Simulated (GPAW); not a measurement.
K2S (Fm-3m): how ε∞ follows the gap

The empty bands of K2S (Fm-3m) are shifted up rigidly by Δ, and ε∞ is computed for each shift.

It takes space group Fm-3m (No. 225, cubic). The conventional cell has a = 7.391 Å, b = 7.391 Å, c = 7.391 Å, α = 90.00°, β = 90.00°, γ = 90.00°. K on site c is surrounded by 4 S at 3.20 Å. S on site a has 8 K at 3.20 Å as nearest neighbours.

Method: GPAW 26.7.0, PBE, RPA, k-mesh 7×7×7, local fields up to 50 eV, Lorentzian half width 0.15 eV.

Launch of the response step: `OMP_NUM_THREADS=1 python df.py`. The series took 4.6 min in all, its band step included, on 1 thread of Arm Neoverse V1, on a shared host.

```tsv
Δ (eV)	ε∞
0.00	2.832
0.40	2.732
0.80	2.646
1.20	?
1.60	2.502
2.00	2.441
```

With one effective transition at E₀ and fixed dipole strength, ε∞ − 1 = A/(E₀ + Δ), so 1/(ε∞ − 1) is linear in Δ.

Working, on the rows shown:

| x = Δ (eV) | y = 1/(ε∞ − 1) |
| --- | --- |
| 0 | 0.545852 |
| 0.4 | 0.577367 |
| 0.8 | 0.607533 |
| 1.6 | 0.665779 |
| 2 | 0.693963 |

Means: x̄ = 0.96, ȳ = 0.6181. Σ(x − x̄)(y − ȳ) = 0.2033, Σ(x − x̄)² = 2.752. Slope = 0.2033 / 2.752 = 0.07386; intercept = ȳ − slope · x̄ = 0.54719. Turned back into ε∞, the line misses the rows shown by at most 0.0045.

Problem. Predict the last column of the withheld row from the fit.

Solution. At x = 1.2 the line gives y = 0.63583, that is 2.573. The run gave 2.570, so the interpolation is off by 0.0028, 0.7 % of the range in the table.

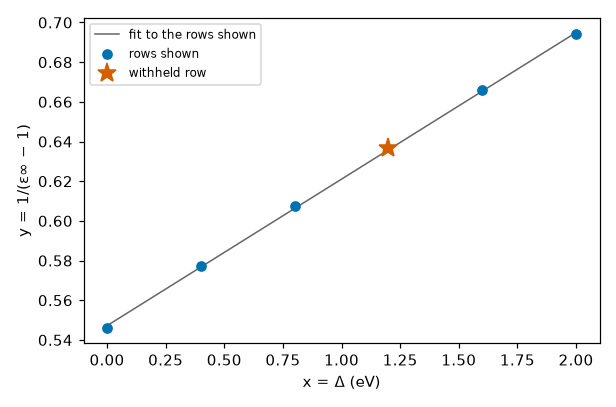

Refitted with all rows, the slope is 0.07394 and the intercept 0.5473. These give E₀ = intercept/slope = 7.4 eV, far above the least direct gap of 2.60 eV: most of the screening comes from transitions well over the edge. Over the first step ε∞ falls by 9 % per eV. Excitons are left out; PBE gaps are as a rule too small. The values come from a sum over the points of one k-mesh and carry its error, which grows as the direct gap shrinks.

[Logs are printed without paths, hosts, clocks, repeated set-up lines and the standing remarks that a program may print on its own settings, such as how far it seeks lower states.]
